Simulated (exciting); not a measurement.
# The Cl K absorption edge of CuCl from the Bethe–Salpeter equation

CuCl (space group P6₃mc, No. 186); a = 3.910 Å and c = 6.420 Å. The absorbing Cl atom has four Cu at 2.38 to 2.47 Å as nearest neighbours. The all-electron program exciting solved the Bethe–Salpeter equation for the Cl K edge on LDA bands, with 30 empty bands on 5 × 5 × 2 k-points and a Lorentzian half width of 0.45 eV. The legend names which part of the interaction between the excited electron and the core hole is kept.

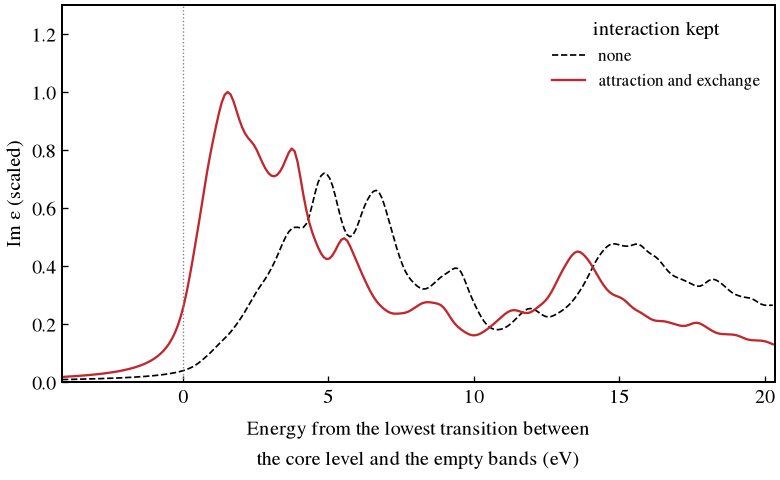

In the range drawn the curve without any interaction is highest at 4.9 eV, the one with the full interaction at 1.5 eV. Of the absorption drawn, the part below 3 eV rises from 8 to 32 %: the attraction between the electron and the hole moves weight down. The first bright line lies 0.3 eV above the plot's zero but 0.4 eV below the lowest transition that this mesh of k-points holds: the core hole attracts the electron, but whether it binds it this run doesn't tell. On 50 k-points such energies aren't converged. Leaving out the exchange part of the interaction changes the curve by at most 1 % of its height. Fine structure above the first lines is partly a ripple of the mesh. Absolute edge energies aren't given, since Kohn–Sham levels miss them by far. CuCl normally takes another structure (F4̄3m).

Values given without a source come from calculations.

Wall times in the study that this comes from, which may hold more runs than are used here (exciting, LDA, LAPW, CuCl, 4 atoms, k-mesh 5×5×2), on shared hosts:

| run | empty bands | hardware | runs | wall time |
| --- | --- | --- | --- | --- |
| SCF | – | 2 MPI ranks of Arm Neoverse V1 | 2 | 30 to 34 s each |
| core-level BSE | 30 | 2 MPI ranks of Arm Neoverse V1 | 1 | 29 min |
| independent-particle core spectrum, from stored matrix elements | 30 | 2 threads of Arm Neoverse V1 | 1 | 1.5 s |
| core-level BSE without exchange, from stored matrix elements | 30 | 2 threads of Arm Neoverse V1 | 1 | 27 s |

Each time is that of one step. Some steps read the files of earlier runs, which need not all be listed here.
